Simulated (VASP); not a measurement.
# Where the states of MnPt lie

MnPt in the tetragonal space group P4/mmm, with a = 2.706 Å and c = 3.665 Å. Computed with LDA in VASP (14 × 14 × 11 k-points). Moments: Mn 3.3 μB, half of them up and half down, so that they cancel; whether another order lies lower isn't shown here. The curves are smoothed (Gaussian, σ = 0.1 eV). Projections count the spheres around the atoms, so they don't add up to the total; percentages are shares of the projected part. Zero is the Fermi level.

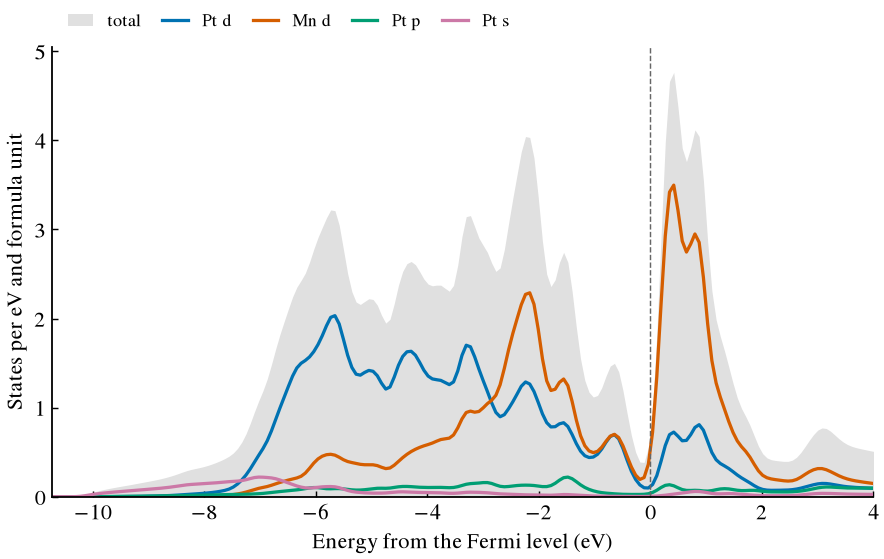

At the Fermi level the density of states is 0.75 states per eV and formula unit, mainly Mn d (77 %) with Pt d (15 %). That is read off the smoothed curve; the run's unsmoothed value, 0.33, hangs more on the mesh. The Fermi level lies at a dip of the curve, which within 1.5 eV rises to 2.6 below and 4.8 above. The highest peak of filled states in the plot, at about −2.2 eV, is mainly Mn d (60 %) with Pt d (34 %).

Spin–orbit coupling is left out; with Pt it would split and shift some states. The cell's volume is 8 % below the measured one.

Run time: 83 s on 4 MPI ranks of Intel Xeon 6975P-C (Granite Rapids), shared host (VASP, SCF and DOS, LDA, spin-polarised, MnPt, 4 atoms, k-mesh 14×14×11, cutoff 400 eV).
